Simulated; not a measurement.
**Run report: Si$_{4}$C$_{4}$Cl, single-point calculation (part 1 of 3)**

The run: single-point calculation of Si$_{4}$C$_{4}$Cl (slab, 9 atoms in the cell). Method and program: DFT, PBE, plane waves, PAW, PAW set soft_1, spin-polarised.

The structure derives from an entry of the Crystallography Open Database.

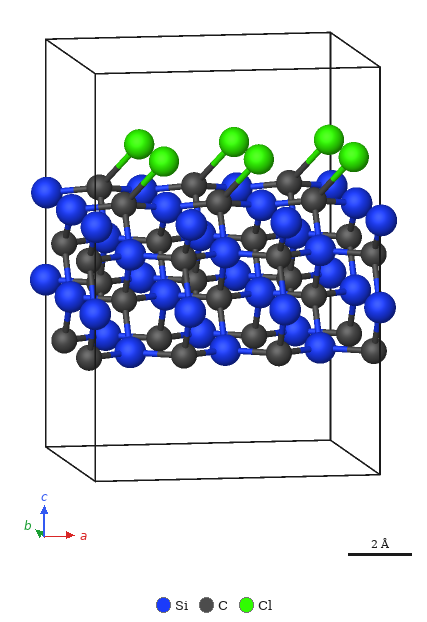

The input geometry (ball-and-stick view of the 3 × 2 repeat of the cell, with the vacuum cut short, seen slightly off an axis).

The input:
```yaml
crystal:
  lattice:
    - [3.0967389835, 0.0, 0.0]
    - [0.0, 4.3794502696, 0.0]
    - [0.0, 0.0, 20.1332068409]
  atoms:
    - { symbol: Si, position: [0.5, 0.5, 0.1986767449] }
    - { symbol: C, position: [0.0, 0.25, 0.1986767449] }
    - { symbol: Si, position: [0.0, 0.0, 0.2755829975] }
    - { symbol: C, position: [0.5, 0.75, 0.2755829975] }
    - { symbol: Si, position: [0.5, 0.4971399929, 0.3554907356] }
    - { symbol: C, position: [0.0, 0.2559423736, 0.3541649052] }
    - { symbol: Si, position: [0.0, 0.9498903522, 0.4168952508] }
    - { symbol: C, position: [0.5, 0.7547379257, 0.4288043583] }
    - { symbol: Cl, position: [0.8333333333, 1.4214045924, 0.50617373], spin: 1.0 }
basis:
  ecutwfc: "44.1 Ry"
kpoints:
  mp_grid: { grid: [7, 5, 1] }
hamiltonian:
  xc: pbe
  pseudopotentials: { kind: paw, paw: { folder: soft_1 } }
scf:
  occupations: { method: gaussian, width: 0.05 }
  mixing: { preconditioner: local_kerker }
output:
  forces: true
  eigenvalues: true
magnetization:
  spin_polarized: true
efield:
  axis: 3
  dipole_correction: true
  ramp_width: 0.04
```

Launched with:
```bash
dft run input.yaml --threads 2 --pin off --max-ram 6144MiB --backend cpu --events-out ev --progress --plain --runs-dir out
```

Output:
```
Engine: dft, x86_64-unknown-linux-gnu
Pseudopotentials: kind: paw
Pseudopotential: Si, paw, valence charge 4, recommended cutoff 420 eV (normal), [file]
Pseudopotential: C, paw, valence charge 4, recommended cutoff 420 eV (normal), [file]
Pseudopotential: Cl, paw, valence charge 7, recommended cutoff 420 eV (normal), [file]
Functional definition: PBE
  parameter kappa = 0.804
  parameter beta = 0.06672455060314922
  exchange = pbe_x(kappa = kappa, mu = beta*pi^2/3)
  correlation = pbe_c(beta = beta)
Crystal: 9 atoms, lattice volume = 273.047 Å³
Basis set: ecut = 600.0110667240353 eV, 9129 PW (Γ), exchange–correlation on 50×72×324 points (8 copies of the dense FFT grid, shifted against one another)
Bands: 29, of which v1, the nominal top of the filled ones, is band 20 counted from 1 (19 counted from 0)
Symmetry: 1 space group operations
k-points: 18 of 35 (time reversal used)
Non-local potential: Si, projectors of the file, l = 0: 2, l = 1: 2, l = 2: 1
Non-local potential: C, projectors of the file, l = 0: 2, l = 1: 2, l = 2: 1
Non-local potential: Cl, projectors of the file, l = 0: 2, l = 1: 2, l = 2: 1
PAW form: soft (Blöchl's): semilocal exchange-correlation on the pseudo side does not see the compensation charge
PAW one-centre angular grid: Si, 110 points (default); XC on 64 Gauss nodes
PAW one-centre angular grid: C, 110 points (default); XC on 64 Gauss nodes
PAW one-centre angular grid: Cl, 110 points (default); XC on 64 Gauss nodes
Initial density: superposition of atomic densities (neutral atoms: chi_scale 0, normalization atom)
Starting moments: Σ|m| = 1 μB on 1 of 9 sites
Initial wavefunctions: pseudopotential atomic-orbital guess
Functional: x = pbe(κ = 0.804, μ = 0.2195149727645171), c = pbe(β = 0.06672455060314922)
spin=Collinear: local-Kerker preconditioning applied to the charge; magnetization (m = ρ↑ − ρ↓) channel mixes plain (no charge-response kernel on spin).
```

The run behind this (9 atoms in its input) took 24 s on 2 threads of AMD EPYC 9R45 (Zen 5), with a peak memory of 0.88 GiB. The host was shared, and the program was a development build.
